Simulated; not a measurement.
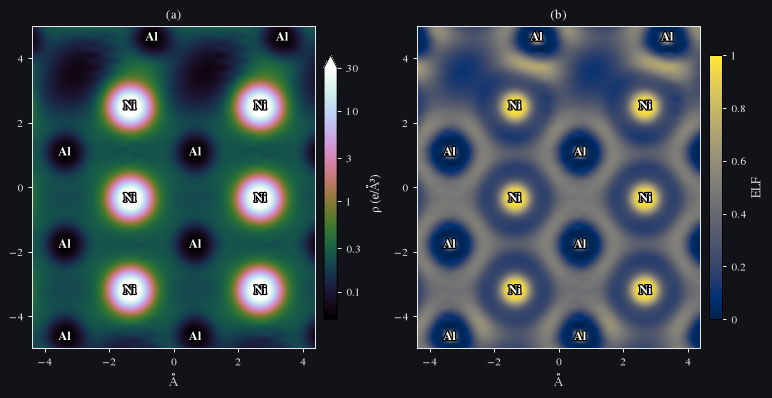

The picture shows: AlNi. (a) valence charge density (pseudo); (b) ELF on the (010) plane of the conventional cell.

Space group Cm; a point of a scan over the structure, not its minimum; not relaxed (largest force 1.2 eV/Å); computed pressure about −3 GPa in this cell; computed without spin polarisation; PAW files of the earlier set (soft_1).

The calculation used DFT PBEsol, scalar-relativistic, plane waves, PAW.

In a PAW calculation such maps are meaningful between the atoms, not at the nuclei.

```cif
data_structure
_symmetry_space_group_name_H-M 'P 1'
_symmetry_Int_Tables_number 1
_cell_length_a 4.0472
_cell_length_b 4.0472
_cell_length_c 9.3830
_cell_angle_alpha 90.000
_cell_angle_beta 98.267
_cell_angle_gamma 90.000
_cell_volume 152.10
loop_
_atom_site_label
_atom_site_type_symbol
_atom_site_fract_x
_atom_site_fract_y
_atom_site_fract_z
_atom_site_occupancy
Al1 Al 0.52568 0.50000 0.07705 1
Al2 Al 0.02568 0.00000 0.07705 1
Al3 Al 0.62842 0.50000 0.38526 1
Al4 Al 0.12842 0.00000 0.38526 1
Al5 Al 0.73115 0.50000 0.69346 1
Al6 Al 0.23115 0.00000 0.69346 1
Ni1 Ni 0.78252 0.00000 0.84756 1
Ni2 Ni 0.28252 0.50000 0.84756 1
Ni3 Ni 0.57705 0.00000 0.23115 1
Ni4 Ni 0.07705 0.50000 0.23115 1
Ni5 Ni 0.67979 0.00000 0.53936 1
Ni6 Ni 0.17979 0.50000 0.53936 1
```

Question: Describe what can be read from this map.

Answer: The plane passes through Al and Ni nuclei.
Al–Ni (2.24 Å): ρ at the midpoint is about 0.48 e/Å³; the ELF peaks at about 0.70 between the atoms.
Al–Ni (2.48 Å): ρ at the midpoint is about 0.32 e/Å³; the ELF is about 0.45 at the midpoint.
Between the atoms the lowest density in this plane is 0.07 e/Å³.
The features right at Ni lie inside the PAW spheres, where the map follows smoothed inner orbitals and isn't to be read closely.

Time and hardware: the PBEsol single point behind this (6 atoms in its input) took 43 s on 4 threads of Arm Neoverse V1, with a peak memory of 1 GiB. Command: `dft run input.yaml --threads 4 --pin off --max-ram 8192MiB --backend cpu --events-out ev --progress --plain --runs-dir out`. The host was shared with other jobs. The program was a development build.
